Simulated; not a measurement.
# Run report: In⁺, atomic calculation

The In⁺ ion in the configuration [Ar] 3d10 4s2 4p5 4d10 5s2 5p1 (high spin). Computed at this level: scalar-relativistic Kohn-Sham, PBE, spin-polarised, spherical densities, finite nucleus (the in-house radial solver).

The input:
```
Z 49
configuration [Ar] 3d10 4s2 4p5 4d10 5s2 5p1
relativity scalar-relativistic
functional pbe,pbe
spin polarised
nucleus finite rms 4.6156 fm
c 137.035999084
```

Energies in input and log are in hartree, lengths in bohr (the nuclear radius in fm).

Hardware: 1 CPU thread, shared host.

The program's output:
```
1s      1   1.0000       -1020.60285296
2s      1   1.0000        -153.37127816
2p      1   3.0000        -137.73663117
3s      1   1.0000         -29.62836702
3p      1   3.0000         -24.50665111
3d      1   5.0000         -16.55245422
4s      1   1.0000          -5.00111589
4p      1   3.0000          -3.46014940
4d      1   5.0000          -1.22586033
5s      1   1.0000          -0.65691238
5p      1   1.0000          -0.38762144
1s      2   1.0000       -1020.59212563
2s      2   1.0000        -153.36476266
2p      2   3.0000        -137.72639098
3s      2   1.0000         -29.61802346
3p      2   3.0000         -24.49486138
3d      2   5.0000         -16.54036396
4s      2   1.0000          -4.95453088
4p      2   2.0000          -3.41619352
4d      2   5.0000          -1.18908147
5s      2   1.0000          -0.62618827
5p      2   0.0000          -0.35632101
Etot -5878.366579848604
Ekin 6126.828907484622
Encl -14186.21100285573
Eh 2339.8165092508407
Exc -158.80099372833513
err 1.2702634986830842e-09
it 15
```

Orbitals:

| orbital | occupation | energy (eV) | ⟨r⟩ (bohr) | outer maximum (bohr) |
| --- | --- | --- | --- | --- |
| 1s up | 1 | −27772.0 | 0.02971 | 0.0192 |
| 1s down | 1 | −27771.7 | 0.02971 | 0.0192 |
| 2s up | 1 | −4173.4 | 0.1285 | 0.109 |
| 2s down | 1 | −4173.3 | 0.1285 | 0.109 |
| 2p up | 3 | −3748.0 | 0.1122 | 0.0869 |
| 2p down | 3 | −3747.7 | 0.1122 | 0.0869 |
| 3s up | 1 | −806.229 | 0.3486 | 0.315 |
| 3s down | 1 | −805.947 | 0.3485 | 0.316 |
| 3p up | 3 | −666.860 | 0.3471 | 0.309 |
| 3p down | 3 | −666.539 | 0.3470 | 0.309 |
| 3d up | 5 | −450.415 | 0.3243 | 0.258 |
| 3d down | 5 | −450.086 | 0.3242 | 0.258 |
| 4s up | 1 | −136.087 | 0.8422 | 0.768 |
| 4s down | 1 | −134.820 | 0.8431 | 0.768 |
| 4p up | 3 | −94.155 | 0.9113 | 0.812 |
| 4p down | 2 | −92.959 | 0.9130 | 0.813 |
| 4d up | 5 | −33.357 | 1.128 | 0.916 |
| 4d down | 5 | −32.357 | 1.132 | 0.919 |
| 5s up | 1 | −17.875 | 2.347 | 2.03 |
| 5s down | 1 | −17.039 | 2.346 | 2.02 |
| 5p up | 1 | −10.548 | 2.925 | 2.47 |
| 5p down | 0 | −9.696 | 2.948 | 2.46 |

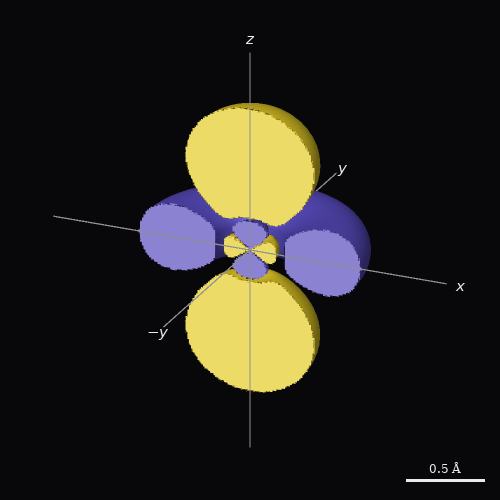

Fig. 1: One occupied orbital of up spin is shown. The surface of constant |ψ| that holds about 80 % of the electron is drawn, yellow where ψ is positive and blue where it is negative, with the half in front of the xz plane cut away and the cut face painted. The radial function comes from the spherical calculation and is multiplied by a real spherical harmonic; the overall sign is chosen so that the largest lobe of P(r) is positive; at the scalar-relativistic level it is the large component. It is 4d(z²) of up spin. It has two nodal cones about z and 1 radial node, at r = 0.401 bohr. The outermost maximum of P² lies at 0.916 bohr, ⟨r⟩ = 1.13 bohr, 90 % of the charge lies within 1.75 bohr, and the eigenvalue is −33.4 eV, with 5 electrons in the shell for this spin.

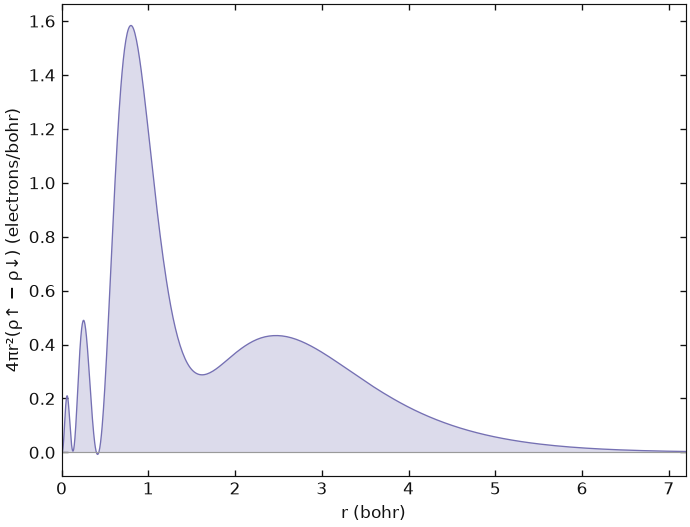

Fig. 2: The radial spin density. The curve integrates to 2 unpaired electrons, held by 4p (+1) and 5p (+1). Its largest value, 1.58 electrons/bohr, lies near r = 0.80 bohr. Regions of the opposite sign are negligible.

Summary:

```tsv
quantity	value
outcome	converged
total energy	−5878.3666 hartree
kinetic energy	6126.8289 hartree
electron–nucleus energy	−14186.2110 hartree
Hartree energy	2339.8165 hartree
exchange–correlation energy	−158.800994 hartree
radius at density 0.001 e/bohr³	4.24 bohr
SCF iterations	15
```

Timing: the run behind this took 0.2 s of wall time on one thread (processor not recorded).
